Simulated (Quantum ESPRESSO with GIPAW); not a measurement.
# 119Sn: structure against shift in 8 solids

All values are calculated: GIPAW with PBEsol, plane-wave PAW files from pslibrary 1.0.0 recipes, without spin-orbit coupling and without the macroscopic shape term, which differs by a few ppm between crystals (Quantum ESPRESSO with GIPAW, a patched development version). 

Some cells are computed entries of the Materials Project and may be hypothetical forms.

One Sn site from each crystal (a cation's neighbours lie within 1.2 to 1.3 times its shortest bond, with room for larger anions, an anion's are the cations that count it, and covalent partners count by their radii):

```tsv
crystal	space group	surroundings	neighbours	mean bond (Å)	σ_iso (ppm)	span (ppm)
Sn2ClF3	P2_13	SnF3	3	2.143	3500	550
SnCl2	Pnma	SnCl5	5	2.849	3393	272
SnS2	Fd-3m	SnS6	6	2.583	3098	42
SnS2	P6_3mc	SnS6	6	2.581	3055	165
SnO2	P6_3/mmc	SnO6	6	2.114	2825	45
SnH8N2Cl6	Fm-3m	SnCl6	6	2.456	2819	0
```

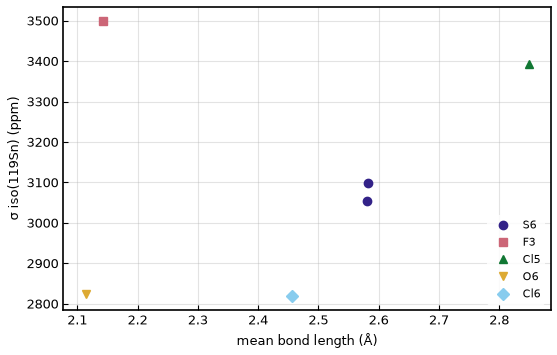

σ_iso against mean bond length, by kind of first shell.

Ranges by kind of site: S6: 3055 to 3098 ppm (2 sites).

**Question.** Estimate the values for two more sites:

```tsv
crystal	space group	surroundings	neighbours	mean bond (Å)
SnO2	P4_2/mnm	SnO6	6	2.055
SnO2	R-3m	SnO6	6	2.115
```

Calculated:

```tsv
crystal	space group	surroundings	neighbours	mean bond (Å)	σ_iso (ppm)	span (ppm)
SnO2	P4_2/mnm	SnO6	6	2.055	2968	118
SnO2	R-3m	SnO6	6	2.115	2833	56
```

SnO2 (P4_2/mnm) differs by 143 ppm from the one listed site of the same kind. SnO2 (R-3m) differs by 8 ppm from the one listed site of the same kind.

Measured cost of this study's runs, whether or not they are used above (PBEsol, cutoff 55 Ry), on shared hosts:

| program | run | formula | atoms | k-mesh | hardware | runs | wall time |
| --- | --- | --- | --- | --- | --- | --- | --- |
| Quantum ESPRESSO's pw.x | SCF | SnS2; SnO2 | 6 to 12 | 7×7×7 to 14×14×4 | 4 MPI ranks of Arm Neoverse V1 | 3 | 2 to 3.5 min each |
| Quantum ESPRESSO's gipaw.x | NMR shieldings | various | 3 to 17 | 4×6×3 to 13×13×13 | 4 MPI ranks of Arm Neoverse V1 | 6 | 15 to 61 min each |
| Quantum ESPRESSO | SCF | SnCl2; SnO2; SnH8N2Cl6 | 3 to 17 | 4×6×3 to 13×13×13 | 4 MPI ranks of Arm Neoverse V1 | 3 | 88 s to 3.4 min each |
| Quantum ESPRESSO's pw.x | SCF | Sn2ClF3; SnO2 | 6 to 24 | 4×4×4 to 9×9×14 | 4 MPI ranks of Arm Neoverse V2 | 2 | 2.2 to 2.8 min each |
| Quantum ESPRESSO's gipaw.x | NMR shieldings | Sn2ClF3; SnO2 | 6 to 24 | 4×4×4 to 9×9×14 | 4 MPI ranks of Arm Neoverse V2 | 2 | 24 to 32 min each |

Each time is that of one step. Some steps read the files of earlier runs, which need not all be listed here.

[Logs are printed without paths, hosts, clocks, repeated set-up lines and the standing remarks that a program may print on its own settings, such as how far it seeks lower states.]

[Hosts, paths, dates, database ids (printed as entryN), source tags and the programs' standing remarks are cut or masked in the printed files.]

[This study's Quantum ESPRESSO runs used a patched development version (8.0dev).]
